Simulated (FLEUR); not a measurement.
## EuZn2As2: cost and accuracy of the basis cutoff

Wanted: the cheapest choice of the basis cutoff that holds the magnetic results of EuZn2As2.

Method: PBE with U = 6.7 eV, J = 0.7 eV on Eu f; all-electron FLAPW, Dirac cores, scalar-relativistic bands, in FLEUR MaX-R8.1.

## (1) The starting structure

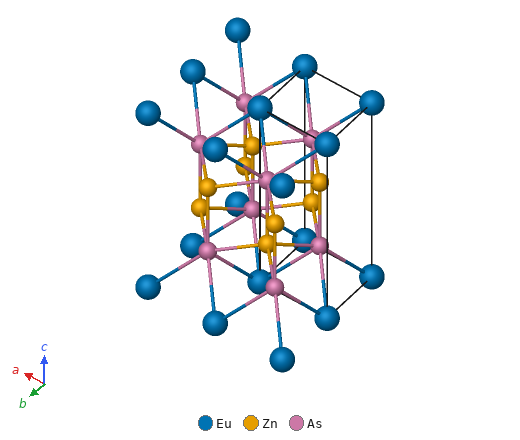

The cell as given, from a free direction (europium blue, zinc orange, arsenic pink). 2×2×1 cells are drawn. Bonds to atoms that aren't drawn are left out. Some periodic images of atoms are drawn too.

As a file:

```xyz
5
Lattice="4.2070 0.0000 0.0000 -2.1035 3.6434 0.0000 0.0000 0.0000 7.0876" Properties=species:S:1:pos:R:3 pbc="T T T"
Eu    0.0000    0.0000    0.0000
Zn    2.1035    1.2145    2.6047
Zn    0.0000    2.4289    4.4829
As    2.1035    1.2145    5.1956
As    0.0000    2.4289    1.8920
```

The cell comes from a database of computed structures and need not be the stable phase.

## (2) Rung 1 (Kmax 2.16 1/bohr), start ferro +

The ladder starts at a small basis and climbs, to see from where on the results stand still.

The file n_mmp_mat seeds the f occupations with whole cubic orbitals by Hund's first rule, so that the U acts from the first pass. inpgen writes inp.xml from crystal.txt; cutoffs, mixing, functional, smearing and local orbitals are then set in the file. The k list default-1 (kpts.xml, not shown) is a Γ-centred 8×8×4 mesh; where the ranks do not divide the number of points, some are split in two of half the weight.

The input, inp.xml:

```
<?xml version="1.0" encoding="UTF-8" standalone="no"?>
<fleurInput fleurInputVersion="0.39">
   <comment>
      EuZn2As2
   </comment>
   <calculationSetup>
      <cutoffs Kmax="2.16" Gmax="6.5" GmaxXC="6.5" numbands="0"/>
      <scfLoop itmax="130" minDistance="0.0001" maxIterBroyd="15" imix="Anderson" alpha="0.05" precondParam="0.0" spinf="2.0" sdNocoIR="T"/>
      <coreElectrons ctail="T" frcor="F" kcrel="0" coretail_lmax="0"/>
      <xcFunctional name="pbe" relativisticCorrections="F"/>
      <magnetism jspins="2"/>
      <soc l_soc="F" theta="0.0" phi="0.0" spav="F"/>
      <expertModes spex="0" secvar="F"/>
      <geometryOptimization l_f="F" forcealpha="1.0" forcemix="BFGS" epsdisp="0.00001" epsforce="0.00001"/>
      <ldaU l_linMix="F" mixParam="0.05" spinf="1.0"/>
   </calculationSetup>
   <cell>
      <bzIntegration valenceElectrons="71.0" mode="hist" fermiSmearingEnergy="0.00110248">
         <kPointListSelection listName="default-1"/>
         <xi:include xmlns:xi="http://www.w3.org/2001/XInclude" href="kpts.xml"> </xi:include>
      </bzIntegration>
      <xi:include xmlns:xi="http://www.w3.org/2001/XInclude" href="sym.xml"> </xi:include>
      <bulkLattice scale="1.0">
         <bravaisMatrix>
            <row-1>    7.9500911685590090    -0.0000000000377945     0.0000000000000000</row-1>
            <row-2>   -3.9750455842606076     6.8849809143768255     0.0000000000000000</row-2>
            <row-3>    0.0000000000000000     0.0000000000000000    13.3936180668266296</row-3>
         </bravaisMatrix>
      </bulkLattice>
   </cell>
   <atomSpecies>
      <species name="Europium (7.001" element="Eu" atomicNumber="63">
         <mtSphere radius="2.8" gridPoints="925" logIncrement="0.014"/>
         <atomicCutoffs lmax="10" lnonsphr="8"/>
         <electronConfig flipSpins="F">
            <coreConfig>(1s1/2) (2s1/2) (2p1/2) (2p3/2) (3s1/2) (3p1/2) (3p3/2) (4s1/2) (3d3/2) (3d5/2) (4p1/2) (4p3/2) (4d3/2) (4d5/2)</coreConfig>
            <valenceConfig>(5s1/2) (5p1/2) (5p3/2) (6s1/2) (4f5/2) (4f7/2)</valenceConfig>
            <stateOccupation state="(4f5/2)" spinUp="3.0" spinDown="0.0"/>
            <stateOccupation state="(4f7/2)" spinUp="4.0" spinDown="0.0"/>
         </electronConfig>
         <energyParameters s="6" p="6" d="5" f="4"/>
         <ldaU l="3" U="6.7" J="0.7" l_amf="F"/>
         <lo type="SCLO" l="0" n="5" eDeriv="0"/>
         <lo type="SCLO" l="1" n="5" eDeriv="0"/>
      </species>
      <species name="Zinc (Zn)" element="Zn" atomicNumber="30">
         <mtSphere radius="2.33" gridPoints="771" logIncrement="0.016"/>
         <atomicCutoffs lmax="8" lnonsphr="6"/>
         <electronConfig flipSpins="F">
            <coreConfig>(1s1/2) (2s1/2) (2p1/2) (2p3/2) (3s1/2) (3p1/2) (3p3/2)</coreConfig>
            <valenceConfig>(4s1/2) (3d3/2) (3d5/2)</valenceConfig>
         </electronConfig>
         <energyParameters s="4" p="4" d="3" f="4"/>
      </species>
      <species name="Arsenic (As)" element="As" atomicNumber="33">
         <mtSphere radius="2.33" gridPoints="771" logIncrement="0.016"/>
         <atomicCutoffs lmax="8" lnonsphr="6"/>
         <electronConfig flipSpins="F">
            <coreConfig>(1s1/2) (2s1/2) (2p1/2) (2p3/2) (3s1/2) (3p1/2) (3p3/2)</coreConfig>
            <valenceConfig>(4s1/2) (3d3/2) (3d5/2) (4p1/2) (4p3/2)</valenceConfig>
            <stateOccupation state="(4p1/2)" spinUp="0.500000" spinDown="0.500000"/>
            <stateOccupation state="(4p3/2)" spinUp="1.000000" spinDown="1.000000"/>
         </electronConfig>
         <energyParameters s="4" p="4" d="3" f="4"/>
      </species>
   </atomSpecies>
   <atomGroups>
      <atomGroup species="Europium (7.001">
         <relPos label="                   1">.0000000000 .0000000000 .0000000000</relPos>
         <force calculate="T" relaxXYZ="TTT"/>
      </atomGroup>
      <atomGroup species="Zinc (Zn)">
         <relPos label="                   2">-1.000/3.000 1.000/3.000 .3675067300</relPos>
         <relPos label="                   3">1.000/3.000 -1.000/3.000 -.3675067300</relPos>
         <force calculate="T" relaxXYZ="TTT"/>
      </atomGroup>
      <atomGroup species="Arsenic (As)">
         <relPos label="                   4">-1.000/3.000 1.000/3.000 -.2669468700</relPos>
         <relPos label="                   5">1.000/3.000 -1.000/3.000 .2669468700</relPos>
         <force calculate="T" relaxXYZ="TTT"/>
      </atomGroup>
   </atomGroups>
   <output dos="F" band="F" slice="F">
      <bandDOS minEnergy="-.5*Htr" maxEnergy="0.5*Htr" sigma="0.015" storeEVData="T"/>
      <plotting iplot="0" polar="F">
         <plot TwoD="T" vec1="  1.0  0.0  0.0" vec2="  0.0  1.0  0.0" vec3="  0.0  0.0  1.0" zero="  0.0  0.0  0.0" file="plot"/>
      </plotting>
      <moessbauerParams electricFieldGradient="F" isomerShift="F" coreHyperfine="F" valenceHyperfine="F"/>
   </output>
</fleurInput>
```

The input, crystal.txt:

```
EuZn2As2
&input film=F cartesian=F /
4.20700707106  -0.00000000002  0.00000000000
-2.10350353552  3.64337499744  0.00000000000
0.00000000000  0.00000000000  7.08759745260
1.8897261246
1.0 1.0 1.0

5
63 0.00000000000  0.00000000000  0.00000000000 : 7.001
30 0.66666666667  0.33333333333  0.36750673000
30 0.33333333333  0.66666666667  0.63249327000
33 0.66666666667  0.33333333333  0.73305313000
33 0.33333333333  0.66666666667  0.26694687000

&kpt div1=8 div2=8 div3=4 gamma=T /
```

Command:

```console
$ OMP_NUM_THREADS=1 inpgen -f crystal.txt > inpgen.log  # inp.xml is then edited as shown
$ OMP_NUM_THREADS=1 mpirun -n 4 fleur_MPI > fleur.log
```

Log:

```text
Welcome to FLEUR        (www.flapw.de)
      MaX-Release 8.1          (www.max-centre.eu)

 ========== k-point set info ==========
 Selected k-point list: default-1
 k-point list type: mesh
 0 x 0 x 0
 Number of k points: 36

 ------------Calculation Setup---------------------------
 Number of MPI-tasks      :            4
 Number of PE/node        :            4
 Number of OMP-threads    :            1
 k-points in parallel     :            4
 pe's per k-point         :            1
 No of k-point loops      :            9
 Eigenvalue solver        :       lapack
 Number of basis functions:          165
 Approximate size of matrices (H+S) per k-point:         0.000 GB
 --------------------------------------------------------
 Iteration:     1   Distance:      42.65337662 me/bohr^3
 Iteration:     2   Distance:      31.99036406 me/bohr^3
 Iteration:     3   Distance:       9.69174851 me/bohr^3
 Iteration:     4   Distance:       9.40459127 me/bohr^3
 Iteration:     5   Distance:       3.56561864 me/bohr^3
 Iteration:     6   Distance:       5.25045647 me/bohr^3
 Iteration:     7   Distance:       1.24811136 me/bohr^3
 Iteration:     8   Distance:       0.88960406 me/bohr^3
 Iteration:     9   Distance:       0.44781753 me/bohr^3
 Iteration:    10   Distance:       0.20904466 me/bohr^3
 Iteration:    11   Distance:       0.08528509 me/bohr^3
 Iteration:    12   Distance:       0.05235860 me/bohr^3
 Iteration:    13   Distance:       0.01600800 me/bohr^3
 Iteration:    14   Distance:       0.01225060 me/bohr^3
 Iteration:    15   Distance:       0.00482719 me/bohr^3
 Iteration:    16   Distance:       0.00413808 me/bohr^3
 Iteration:    17   Distance:       0.00175591 me/bohr^3
 Iteration:    18   Distance:       0.00081393 me/bohr^3
 Iteration:    19   Distance:       0.00040002 me/bohr^3
 Iteration:    20   Distance:       0.00015369 me/bohr^3
 Iteration:    21   Distance:       0.00013106 me/bohr^3
 Iteration:    22   Distance:       0.00008308 me/bohr^3

 ********************************************************************
 Run finished successfully
 Stop message:
   all done
 ********************************************************************

--- out.xml (last complete iteration) ---
<iteration numberForCurrentRun="   22" overallNumber="   22">
         [... left out ...]
         <bandgap value="0.0496416342" units="eV"/>
         <sumValenceSingleParticleEnergies value="-32.1630976652" units="Htr"/>
         <FermiEnergy value="0.1987435424" units="Htr"/>
         <valenceDensity>
            <mtCharges spin="1">
               <mtCharge atomType="1" total="10.8458406" s="1.0464597" p="2.9323834" d="0.2022744" f="6.6532327"/>
               <mtCharge atomType="2" total="5.2544743" s="0.3181214" p="0.2374602" d="4.6824719" f="0.0112692"/>
               <mtCharge atomType="3" total="6.6267575" s="0.6940918" p="0.9682847" d="4.9383617" f="0.0164282"/>
            </mtCharges>
            <mtCharges spin="2">
               <mtCharge atomType="1" total="4.1284165" s="1.0352987" p="2.9087319" d="0.1448844" f="0.0302499"/>
               <mtCharge atomType="2" total="5.2658217" s="0.3252870" p="0.2445370" d="4.6818606" f="0.0096519"/>
               <mtCharge atomType="3" total="6.6479113" s="0.6991283" p="0.9906592" d="4.9366446" f="0.0138848"/>
            </mtCharges>
            <spinDependentCharge spin="1" total="39.0004061" interstitial="4.3921020" mtSpheres="34.6083040"/>
            <spinDependentCharge spin="2" total="31.9995939" interstitial="4.0437114" mtSpheres="27.9558825"/>
            <totalCharge value="71.0000000000"/>
         </valenceDensity>
         [... left out ...]
         <magneticMomentsInMTSpheres units="muBohr">
            <globalMagMoment atomType="1" vec="0.00000   0.00000   6.71743"/>
            <localMagMoment atomType="1" vec="0.00000   0.00000   6.71743"/>
            <globalMagMoment atomType="2" vec="0.00000   0.00000  -0.01135"/>
            <localMagMoment atomType="2" vec="0.00000   0.00000  -0.01135"/>
            <globalMagMoment atomType="3" vec="0.00000   0.00000  -0.02115"/>
            <localMagMoment atomType="3" vec="0.00000   0.00000  -0.02115"/>
         </magneticMomentsInMTSpheres>
         [... left out ...]
         <totalEnergy value="   -18965.2281323646" units="Htr">
            <sumOfEigenvalues value="   -11372.5359282779">
               <coreElectrons value="-11340.3728306128"/>
               <valenceElectrons value="-32.1630976652"/>
            </sumOfEigenvalues>
            <densityCoulombPotentialIntegral value="-30730.8605663414"/>
            <densityEffectivePotentialIntegral value="-31452.4771247518"/>
            <chargeDenXCDenIntegral value="-553.6660860688"/>
            <FockExchangeEnergyValence value="0.0000000000"/>
            <FockExchangeEnergyCore value="0.0000000000"/>
         [... left out ...]
            <dftUCorrection value="-0.6971900425"/>
            <tkbTimesEntropy value="0.0000180158"/>
            <freeEnergy value="-18965.2281503804"/>
            <extrapolationTo0K value="-18965.2281413725"/>
         </totalEnergy>
         [... left out ...]
         <ldaUDensityMatrixConvergence>
            <distance spin="1" distance="0.000001"/>
            <distance spin="2" distance="0.000000"/>
         </ldaUDensityMatrixConvergence>
         <densityConvergence units="me/bohr^3">
            <chargeDensity spin="1" distance="0.0000462480"/>
            <chargeDensity spin="2" distance="0.0000550000"/>
            <overallChargeDensity distance="0.0000830839"/>
            <spinDensity distance="0.0000585218"/>
         </densityConvergence>
      </iteration>
```

Run time: 20 s. Hardware: 4 MPI ranks of Arm Neoverse V1, shared host; peak memory 0.32 GiB; 79 s of CPU time.

Spin moment in the muffin-tin sphere by atom:

| atom | spin moment in the muffin-tin sphere (μB) |
| --- | --- |
| Eu1 | 6.72 |
| Zn2 | -0.01 |
| Zn3 | -0.01 |
| As4 | -0.02 |
| As5 | -0.02 |

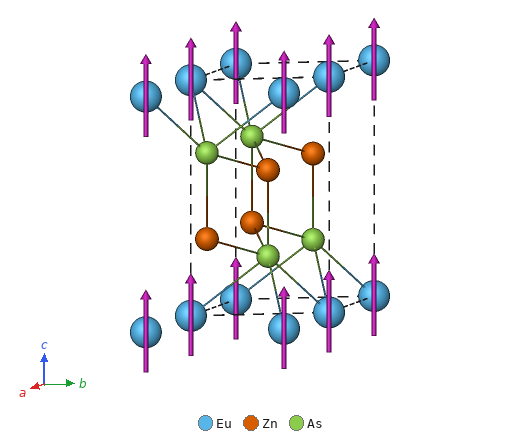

Spin moment in the muffin-tin sphere as arrows, the longest 6.72 μB. Up and down stand for the sign. Arrows give size and sign along the axis of quantisation, drawn up and down the page. Bonds to atoms that aren't drawn are left out. 2×1×1 cells are drawn. Some periodic images of atoms are drawn too.

Numbers from this step:

| Item | Value |
| --- | --- |
| free energy | -516070.1484 eV |
| program's band gap on this mesh (in a metal only a level spacing) | 0.04964 eV |
| magnetization | 7.001 μB |
| final state | ferromagnetic |

After 22 cycles the largest moment stands at 6.72 μB.

## (3) Rung 2 (Kmax 2.7 1/bohr), start ferro +

inp.xml: that of step 2 with these lines changed.

```diff
@@ -6,3 +6,3 @@
    <calculationSetup>
-      <cutoffs Kmax="2.16" Gmax="6.5" GmaxXC="6.5" numbands="0"/>
+      <cutoffs Kmax="2.7" Gmax="8.1" GmaxXC="8.1" numbands="0"/>
       <scfLoop itmax="130" minDistance="0.0001" maxIterBroyd="15" imix="Anderson" alpha="0.05" precondParam="0.0" spinf="2.0" sdNocoIR="T"/>
```

crystal.txt is that of step 2.

Log:

```text
[banner, memory and clock lines left out]
Welcome to FLEUR        (www.flapw.de)
      MaX-Release 8.1          (www.max-centre.eu)

 ========== k-point set info ==========
 Selected k-point list: default-1
 k-point list type: mesh
 0 x 0 x 0
 Number of k points: 36

 [... set-up left out ...]
 Iteration:     1   Distance:      13.39487279 me/bohr^3
 Iteration:     2   Distance:      10.77732131 me/bohr^3
 Iteration:     3   Distance:       4.51289822 me/bohr^3
 Iteration:     4   Distance:       4.09899874 me/bohr^3
 Iteration:     5   Distance:       1.71881659 me/bohr^3
 Iteration:     6   Distance:       0.90093882 me/bohr^3
 Iteration:     7   Distance:       0.89227773 me/bohr^3
 Iteration:     8   Distance:       0.23411389 me/bohr^3
[... lines left out ...]
 Iteration:    14   Distance:       0.00096288 me/bohr^3
 Iteration:    15   Distance:       0.00090790 me/bohr^3
 Iteration:    16   Distance:       0.00080802 me/bohr^3
 Iteration:    17   Distance:       0.00046048 me/bohr^3
 Iteration:    18   Distance:       0.00025427 me/bohr^3
 Iteration:    19   Distance:       0.00009922 me/bohr^3

 ********************************************************************
 Run finished successfully
 Stop message:
   all done
 ********************************************************************

--- out.xml (last complete iteration) ---
<iteration numberForCurrentRun="   19" overallNumber="   19">
         [... left out ...]
         <bandgap value="0.3090176314" units="eV"/>
         <sumValenceSingleParticleEnergies value="-26.5644899146" units="Htr"/>
         <FermiEnergy value="0.2340448665" units="Htr"/>
         [... left out ...]
         <magneticMomentsInMTSpheres units="muBohr">
            <globalMagMoment atomType="1" vec="0.00000   0.00000   6.94328"/>
            <globalMagMoment atomType="2" vec="0.00000   0.00000  -0.00768"/>
            <globalMagMoment atomType="3" vec="0.00000   0.00000  -0.02752"/>
         </magneticMomentsInMTSpheres>
         [... left out ...]
         <totalEnergy value="   -18966.7635002416" units="Htr">
            <sumOfEigenvalues value="   -11347.9312913155">
               <coreElectrons value="-11321.3668014009"/>
               <valenceElectrons value="-26.5644899146"/>
            </sumOfEigenvalues>
         [... left out ...]
            <freeEnergy value="-18966.7635011522"/>
            <extrapolationTo0K value="-18966.7635006969"/>
         </totalEnergy>
         [... left out ...]
         <ldaUDensityMatrixConvergence>
            <distance spin="1" distance="0.000002"/>
            <distance spin="2" distance="0.000000"/>
         </ldaUDensityMatrixConvergence>
         <densityConvergence units="me/bohr^3">
            <chargeDensity spin="1" distance="0.0000782707"/>
            <chargeDensity spin="2" distance="0.0000524903"/>
            <overallChargeDensity distance="0.0000889836"/>
            <spinDensity distance="0.0000992219"/>
         </densityConvergence>
      </iteration>
```

Run time: 26 s. Hardware: 4 MPI ranks; peak memory 0.29 GiB; 1.7 min of CPU time.

Spin moment in the muffin-tin sphere by atom:

| atom | spin moment in the muffin-tin sphere (μB) |
| --- | --- |
| Eu1 | 6.94 |
| Zn2 | -0.01 |
| Zn3 | -0.01 |
| As4 | -0.03 |
| As5 | -0.03 |

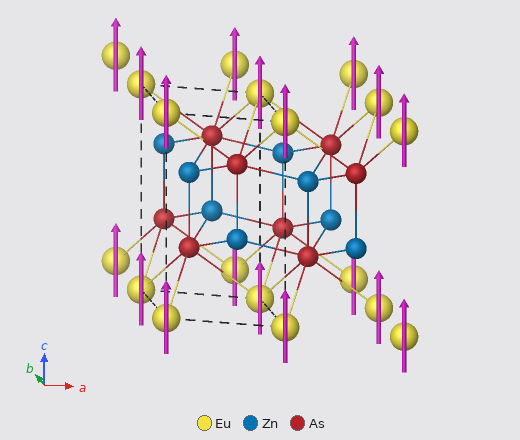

Spin moment in the muffin-tin sphere as arrows, the longest 6.94 μB. Up and down stand for the sign. Arrows give size and sign along the axis of quantisation, drawn up and down the page. Bonds to atoms that aren't drawn are left out. 2×2×1 cells are drawn. Some periodic images of atoms are drawn too.

Numbers from this step:

```
free energy                                                       : -516111.9275 eV
program's band gap on this mesh (in a metal only a level spacing) : 0.3090 eV
magnetization                                                     : 7.000 μB
final state                                                       : ferromagnetic
```

The largest moment moves by +0.23 μB from rung 1, at 1.3 times its CPU time.

## (4) Rung 3 (Kmax 3.24 1/bohr), start ferro +

inp.xml: that of step 3 with these lines changed.

```diff
@@ -6,3 +6,3 @@
    <calculationSetup>
-      <cutoffs Kmax="2.7" Gmax="8.1" GmaxXC="8.1" numbands="0"/>
+      <cutoffs Kmax="3.24" Gmax="9.7" GmaxXC="9.7" numbands="0"/>
       <scfLoop itmax="130" minDistance="0.0001" maxIterBroyd="15" imix="Anderson" alpha="0.05" precondParam="0.0" spinf="2.0" sdNocoIR="T"/>
```

crystal.txt is that of step 3.

Log:

```text
[banner, memory and clock lines left out]
Welcome to FLEUR        (www.flapw.de)
      MaX-Release 8.1          (www.max-centre.eu)

 ========== k-point set info ==========
 Selected k-point list: default-1
 k-point list type: mesh
 0 x 0 x 0
 Number of k points: 36

 [... set-up left out ...]
 Iteration:     1   Distance:       8.28430895 me/bohr^3
 Iteration:     2   Distance:       6.95221338 me/bohr^3
 Iteration:     3   Distance:       3.88107455 me/bohr^3
 Iteration:     4   Distance:       2.33977910 me/bohr^3
 Iteration:     5   Distance:       1.31890207 me/bohr^3
[...]
[... left out ...]
            <freeEnergy value="-18966.9872749932"/>
            <extrapolationTo0K value="-18966.9872744739"/>
         </totalEnergy>
         [... left out ...]
         <ldaUDensityMatrixConvergence>
            <distance spin="1" distance="0.000000"/>
            <distance spin="2" distance="0.000000"/>
         </ldaUDensityMatrixConvergence>
         <densityConvergence units="me/bohr^3">
            <chargeDensity spin="1" distance="0.0000376369"/>
            <chargeDensity spin="2" distance="0.0000264110"/>
            <overallChargeDensity distance="0.0000476248"/>
            <spinDensity distance="0.0000442723"/>
         </densityConvergence>
      </iteration>
```

The job ended after 47 s (4 MPI ranks; peak memory 0.32 GiB).

Read from the output:

| Property | Result |
| --- | --- |
| free energy | -516118.0167 eV |
| program's band gap on this mesh (in a metal only a level spacing) | 0.2839 eV |
| magnetization | 7.000 μB |
| final state | ferromagnetic |
| largest moment | 6.956 μB |

The largest moment moves by +0.01 μB from rung 2, at 1.8 times its CPU time.

[end of part 1 of 2]

[Logs and program files are shortened in this print: banners, set-up blocks, solver, clock and traceback lines can be left out without a mark of their own.]

[Logs are printed without paths, hosts, clocks, repeated set-up lines and the standing remarks that a program may print on its own settings, such as how far it seeks lower states.]

[Hosts, paths, dates, database ids (printed as entryN), source tags and the programs' standing remarks are cut or masked in the printed files.]

[Where a cell is said to come from a database of computed structures, the database is the Materials Project.]
